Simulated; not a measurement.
# The substitutional impurity Cl_N in GaN (P6_3mc) at charge +1, part 2 of 2

Aim: the structure, spin and electronic states of Cl_N in GaN (P6_3mc) with charge +1. The model is a cell of 72 host atoms with 1 N taken out and 1 Cl put in.

Plane-wave PAW DFT, r2SCAN; relaxation and single points of a defect supercell at fixed charge in a uniform background.

So far: The starting structure; Relaxation, r2SCAN.

## Step 2: Relaxation, r2SCAN (continued)

Level of this step: plane-wave PAW DFT, r2SCAN; relaxation of all atoms of a defect supercell at fixed charge in a uniform background; PAW set soft_1.

The steps of the relaxation:

```csv
step,energy less that of the first step (eV),largest force component (eV/Å)
1,0.0000,10.6205
2,-6.2467,4.7067
3,-8.7042,1.0331
4,-8.9405,0.1162
5,-8.9420,0.1036
6,-8.9428,0.0505
7,-8.9429,0.0329
8,-8.9429,0.0235
9,-8.9429,0.0327
10,-8.9429,0.0232
11,-8.9432,0.0118
```

Relaxation steps 8, 10 were tried and not accepted.

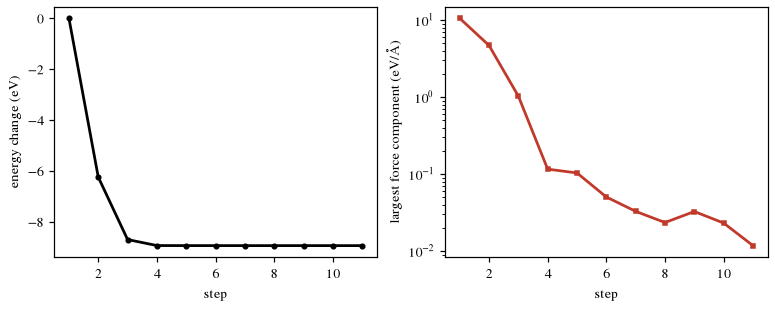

Energy and largest force along the relaxation.

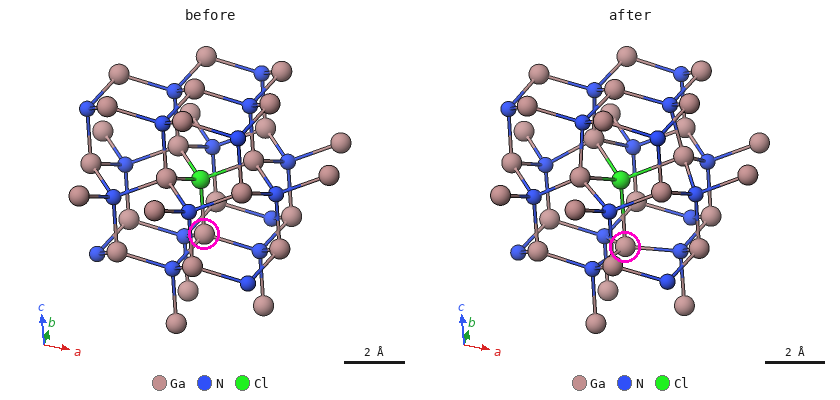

Before and after: the atoms that start within 5 Å of the centre. Ga33, which moves most, is ringed if it is among them.

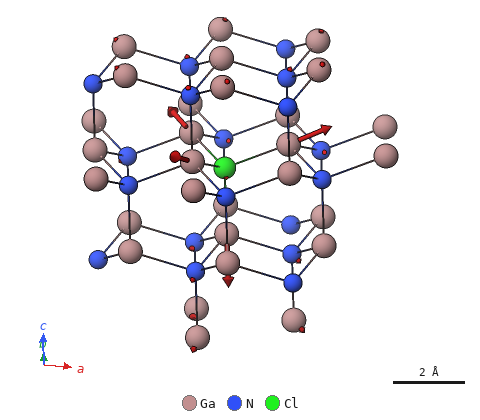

Displacements in the relaxation from the typed sites near the centre, exaggerated, the mean shift taken out; the longest in the cell stands for 0.48 Å.

The atoms that moved most (Å, from the sites as typed, ahead of the random displacement, the mean shift of all atoms taken out):

```csv
atom,dx,dy,dz,length
Ga33,0.004,-0.002,-0.483,0.484
Ga34,-0.325,0.185,0.146,0.401
Ga58,0.318,0.187,0.145,0.396
Ga26,-0.004,-0.361,0.145,0.389
Ga62,0.040,0.025,-0.060,0.076
Ga38,-0.041,0.024,-0.060,0.076
Ga30,-0.002,-0.046,-0.058,0.074
N60,0.034,0.020,-0.044,0.059
```

The largest force component ends at 0.0118 eV/Å, within the tolerance of 0.02 eV/Å. The energy fell by 8.94 eV, counted from the randomly displaced start.

Neighbours of Cl35 at the end:

```csv
atom,distance (Å)
Ga26,2.347
Ga58,2.350
Ga34,2.361
Ga33,2.402
N59,3.201
N27,3.201
N67,3.203
N43,3.205
N36,3.206
N60,3.206
N3,3.206
N28,3.207
N11,3.207
N64,3.255
N40,3.259
N32,3.260
```

## Step 3: Levels and charges at this geometry

Defect states can disperse in a cell of this size, so the energy is taken again at a 2×2×2 shifted mesh, on the relaxed structure. This run also reports how far each state near the gap is spread, and the spin density at the nuclei.

The sampling is now a 2×2×2 shifted mesh.

Input file qp1_M1.point/input.yaml:

```yaml
crystal:
  checkpoint: "../qp1_M1.relax.run"
  host: checkpoint
total_charge: 1
basis:
  ecutwfc: 500
  xc_grid: 2
hamiltonian:
  xc: r2scan
  pseudopotentials: { kind: paw, paw: { folder: soft_1 } }
kpoints:
  mp_grid: { grid: [2, 2, 2], shift: [0.5, 0.5, 0.5] }
magnetization:
  spin_polarized: true
  initial_magnetization: 1
  spin_locking: { lock_magnetization: hard }
scf:
  occupations: { method: fermi_dirac, width: 0.01 }
  max_iter: 60
output:
  forces: true
  eigenvalues: true
  charged_corrections:
    epsilon: [5.83, 5.83, 6.02]
    static_epsilon: [10.1, 10.1, 11.19]
    defect_position: [0.555556, 0.444444, 0.437947]
  eigenstates: { localisation: true }
  populations: true
  efg: {}
checkpoint:
  read: "../qp1_M1.relax.run"
  write: "../qp1_M1.point.run"
  compress: false
  write_wavefunctions: false
  write_every: 100000
```

Started as:

```console
dft run input.yaml --threads 4 --pin off --max-ram 15073MiB --backend cpu --events-out ev --progress --plain --runs-dir out
```

Numbers of over 12 decimals in the logs are rounded to 6 here.

Log:

```text
[...]
crystal.checkpoint: the structure is that of <dir>, a `relax` run, at its step 11: its result, under r2scan at a charge of 1 e; 72 atoms read, 0 with a starting moment; crystal.structure_sha256 for this input is
[...]
Crystal: 72 atoms, lattice volume = 818.845 Å³
Basis set: ecut = 500 eV, 20899 PW (Γ), exchange–correlation on 144×144×160 points (8 copies of the dense FFT grid, shifted against one another)
Bands: 397, of which v1, the nominal top of the filled ones, is band 325 counted from 1 (324 counted from 0)
Symmetry: 1 space group operations
[...]
k-points: 4 of 8 (time reversal used)
[...]
Stability of the state it starts from, as read at its close in the collinear treatment: not read, because the mixer in use, unlike msr1, does not test its closes by its own steps (another_mixer); its run was given moments
Starting moments: Σ|m| = 1 μB on 72 of 72 sites; this step starts from the density that it was given
[...]
SCF iter  11: F=-151056.202154 eV  HF=-151056.202154 eV  |F-HF|=6.98e-10  |Δ(HF+E_count)|=   4.51e-9  Δρ=5.65e-7 (↑5.56e-7 ↓5.65e-7)  dr2=4.84e-9  dr2_τ=4.65e-11  dr2_m=2.04e-10  M=1.000 μB ∫|m|=1.091 μB  ethr=4.37e-12  ⟨swp⟩=3.0  Hψ=7886  notcnv=0
SCF 1 converged in 11 iterations: F = -151056.202154 eV  dr2 = 4.84e-9
[...]
this state was not tested for a lower state beside it, because the mixer in use, unlike msr1, does not test its closes by its own steps (another_mixer; see scf.mixing.algorithm and scf.lower_state_search)
SCF converged after 11 iterations
Magnetization: 1.0000 μB (325.0000 up, 324.0000 down)
Absolute magnetization: 1.0501 μB (∫|ρ↑−ρ↓|, with the PAW one-centre terms)
[...]
Per-site moments (μB) at R_I (Å): [(0.00187322, 0.798149), (0.00256977, 0.798406), (0.016553, 0.777001), [... 69 left out ...]
Free energy (F): -151056.202154 eV
[...]
Internal energy: -151056.202154 eV  (E = F + TS)
E sigma→0 (E₀):  -151056.202154 eV
Fermi energy:    13.082275 (↑ 13.613922, ↓ 11.170193) eV
[...]
--- Forces (eV/Å), atoms counted from 1 ---
  atom   1  Ga    -0.02553143     0.01068290    -0.00760496
  atom   2  Ga     0.00445858    -0.01357954     0.00730815
  [... 8 atoms left out ...]
  atom  11  N      0.01648148     0.07357382     0.04749752
  [... 14 atoms left out ...]
  atom  26  Ga     0.03883692    -0.00273280     0.01790643
  atom  27  N     -0.02914127    -0.01641578    -0.00658884
  [... 5 atoms left out ...]
  atom  33  Ga    -0.00257104     0.00859570    -0.01002144
  atom  34  Ga     0.06512543    -0.02219931    -0.01896239
  atom  35  Cl    -0.04467105     0.02560314    -0.04047693
  [... 7 atoms left out ...]
  atom  43  N     -0.05170682    -0.05587420     0.01580101
  [... 14 atoms left out ...]
  atom  58  Ga    -0.00575845    -0.03753953    -0.00268165
  atom  59  N     -0.01254871     0.03073400     0.02580186
  [... 7 atoms left out ...]
  atom  67  N      0.02444913    -0.01917361     0.02413314
  [... 5 atoms left out ...]
  max |Σ_I F_I| component: 5.27e-3 eV/Å
--- PAW observables at the nuclei: V_zz in 10²¹ V/m², potentials from the cell's mean, atoms counted from 1 ---
  [... 20 lines on atoms farther from the defect left out ...]
  atom  11  N  V_zz =    +1.259779   η = 0.1391   by run symmetry: allowed
            electrostatic potential = -517.974716 V   contact ρ = 1412.753067 e/Å³   contact ρ_s (e/Å³): all electrons +0.672090, valence +0.661775
  [... 28 lines on atoms farther from the defect left out ...]
  atom  26  Ga V_zz =   +21.372748   η = 0.0210   by run symmetry: allowed
[...]
atom  27  N  V_zz =    +1.252487   η = 0.1470   by run symmetry: allowed
[...]
atom  33  Ga V_zz =   +22.715960   η = 0.0072   by run symmetry: allowed
[...]
atom  34  Ga V_zz =   +21.564947   η = 0.0211   by run symmetry: allowed
[...]
atom  35  Cl V_zz =    -0.192727   η = 0.7324   by run symmetry: allowed
[...]
atom  43  N  V_zz =    +1.268438   η = 0.1289   by run symmetry: allowed
[...]
atom  58  Ga V_zz =   +21.439436   η = 0.0184   by run symmetry: allowed
[...]
atom  59  N  V_zz =    +1.274876   η = 0.1525   by run symmetry: allowed
[...]
atom  67  N  V_zz =    +1.322535   η = 0.1979   by run symmetry: allowed
[...]
F Makov-Payne    = n/a  (the rows are of the electrons' constant alone; dft place-levels tells what screens the charge)
[...]
--- Band table (eV; the first three rows and the last of 8) ---
[...]
[... further k-points left out ...]
--- Löwdin populations: 72 sites ---
  site symbol       q [e]    m [muB]
     0     Ga     12.1389     0.0098
     1     Ga     12.1383     0.0121
  [... 8 atoms left out ...]
    10      N      5.8121     0.0215
  [... 14 atoms left out ...]
    25     Ga     12.1913     0.0205
    26      N      5.8124     0.0187
  [... 5 atoms left out ...]
    32     Ga     12.1754     0.0120
    33     Ga     12.1935     0.0247
    34     Cl      6.9254     0.0008
  [... 7 atoms left out ...]
    42      N      5.8124     0.0216
  [... 14 atoms left out ...]
    57     Ga     12.1921     0.0217
    58      N      5.8122     0.0191
  [... 7 atoms left out ...]
    66      N      5.8127     0.0204
  [... 5 atoms left out ...]
  spilling = 0.001761 (of n_electrons = 649.000000)
```

Elapsed: 3.6 min, on 4 threads of Intel Xeon 6975P-C (Granite Rapids), shared host; peak memory 8.1 GiB; 13 min of CPU time.

Reading the cycles: dr2 is the Hartree energy of the density residual (eV), the measure of convergence; HF is the Harris–Foulkes estimate of the energy, which meets the free energy F at convergence.

Under r2SCAN at a 2×2×2 shifted mesh the largest force component on this structure is 0.07 eV/Å.

States next to the filling edge at the first k-point, on the run's own zero (eigenstates.tsv). The participation number counts the atoms that a state is spread over, of 72; bands count from 0.

```csv
spin,band,energy (eV),occupation,participation,largest share on,share
down,318,8.934,1.00,42.2,N71,0.05
down,319,8.999,1.00,39.9,N31,0.06
down,320,9.029,1.00,44.2,N15,0.05
down,321,9.072,1.00,37.4,N44,0.04
down,322,9.277,1.00,43.7,N23,0.04
down,323,9.331,1.00,41.2,N23,0.05
down,324,13.419,0.00,64.4,Ga34,0.02
down,325,14.031,0.00,40.5,Ga26,0.07
down,326,14.190,0.00,46.8,Ga34,0.07
down,327,14.329,0.00,53.8,Ga33,0.05
down,328,14.409,0.00,48.9,Cl35,0.07
up,319,8.971,1.00,39.8,N31,0.06
up,320,9.002,1.00,44.1,N15,0.05
up,321,9.046,1.00,37.4,N44,0.04
up,322,9.249,1.00,43.6,N23,0.04
up,323,9.306,1.00,40.9,N23,0.05
up,324,13.344,1.00,62.5,Ga34,0.03
up,325,13.939,0.00,38.6,Ga26,0.07
up,326,14.109,0.00,42.5,Ga34,0.08
up,327,14.268,0.00,52.6,Ga58,0.05
up,328,14.366,0.00,49.0,Cl35,0.07
up,329,14.538,0.00,57.7,Ga34,0.04
```

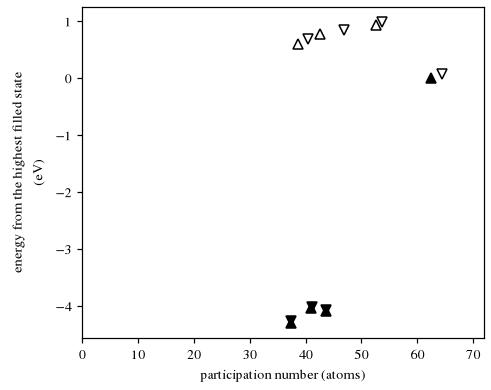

States next to the filling edge at the first k-point: energy against spread. Filled marks are occupied, open marks empty; triangles up and down are the spins.

Valence electrons by atom (Löwdin), nearest atoms first, with the excess over far atoms of the same element, which can also hold differences between inequivalent host sites (the log counts sites from 0):

```csv
atom,distance from the centre (Å),electrons,excess
Cl35,0.03,6.925,-
Ga26,2.34,12.191,0.044
Ga58,2.34,12.192,0.045
Ga34,2.35,12.194,0.046
Ga33,2.43,12.175,0.028
N27,3.20,5.812,-0.003
N59,3.20,5.812,-0.004
N43,3.20,5.812,-0.004
```

The atoms' spheres hold 0.59 of the 1 μB, none over 0.03 μB.

Isotropic hyperfine couplings from the contact spin densities (Fermi contact term with core polarisation, no dipolar part), the largest:

```csv
atom,isotope,distance from the centre (Å),contact spin density (e/Å³),A (MHz)
Ga37,69Ga,3.24,2.06,329.2
Ga34,69Ga,2.35,1.28,203.8
Ga58,69Ga,2.34,1.17,186.7
Ga26,69Ga,2.34,1.13,179.5
Ga66,69Ga,3.75,0.843,134.3
Ga2,69Ga,3.75,0.835,133.1
Ga50,69Ga,3.74,0.813,129.7
Ga41,69Ga,3.75,0.660,105.3
Ga18,69Ga,4.90,0.654,104.2
Ga9,69Ga,3.75,0.654,104.2
```

From the caveats of place-levels on the r2SCAN run of this state at a 2×2×2 shifted mesh, each cut to its opening words:

- charge +1 (1 μB): how wide its charge is, is not read beside other atoms or cores, and a band state would take no correction
- charge +1 (1 μB): a band-filling correction moves a carrier to the host's band edge, which changes its energy by -0.565 eV
- charge +1 (1 μB): its alignment with the host at atomic sites is doubtful: the mean over the far sites moves by -0.0815 eV from their farther parts to their nearer, more than [...]
- charge +1 (1 μB): its displacements don't fall off away from the defect: farther atoms stand 0.017 Å off the host's places
- charge +1 (1 μB): its moments are held at its close (magnetization.spin_locking), by a field of 0.263 eV a Bohr magneton, and its energy and levels are of the state that this [...]
- charge +1 (1 μB): flagged: stability check not made

## Step 4: Outcome

```yaml
charge: +1
total_moment: 1.00 μB, locked in the input
energy_gained_in_the_first_finished_relaxation_of_this_state_as_set_up: 8.94 eV, from the randomly displaced start
largest_displacement_from_the_ideal_sites: 0.48 Å
neighbours_of_cl35: Ga 2.35, Ga 2.35, Ga 2.36, Ga 2.40, N 3.20, N 3.20, N 3.20, N 3.20, N 3.21, N 3.21, N 3.21, N 3.21, N 3.21, N 3.25 Å
move_of_cl35_off_its_site: 0.03 Å
states_at_the_filling_edge: highest filled above lowest empty
```

**Reading.** At charge +1 the cell relaxes by 8.94 eV from its start (a figure that depends in part on that start) in its first finished relaxation; after the last one (r2SCAN) atoms stand up to 0.48 Å from the ideal sites. place-levels (r2SCAN) holds charge +1 at 1 μB, and puts (+2/+1) at 2.39 eV (with band filling) and (+1/0) at 2.41 eV (with band filling) above the valence top, with a gap of 2.35 eV. The energy fell by 8.943 eV from the randomly displaced start; against the sites as typed, Ga33 ends farthest off, by 0.48 Å, once the mean shift is taken out. Against a neutral run at the same places, place-levels reads the difference in charge as wide (3.28 Å where it is widest against the cell, wide from 1.43 Å); the carrier so read can be that of either run. Under r2SCAN at a 2×2×2 shifted mesh, the highest filled level lies above the lowest empty one, over k-points or spin channels, under a smearing of 0.01 eV. Under r2SCAN at a 2×2×2 shifted mesh, the place-levels run that reads this state adds a band-filling term of -0.56 eV, which it does where it finds carriers beyond a band edge of the host. Under r2SCAN the spin or a carrier reads as spread out; as far as it is, those hyperfine couplings shrink as the cell grows and aren't those of a centre alone. Keep in mind: r2SCAN makes the gap too small and tends to spread out bound carriers.

[Logs are printed without paths, hosts, clocks, repeated set-up lines and the standing remarks that a program may print on its own settings, such as how far it seeks lower states.]

[Hosts, paths, dates, database ids (printed as entryN), source tags and the programs' standing remarks are cut or masked in the printed files.]

[A defect's name tells the site on which it was built; relaxed atoms can leave that site.]

[For some hosts the program warned that the k-mesh of the response run may be too coarse for force constants and the static dielectric constant; such warnings are not shown here.]
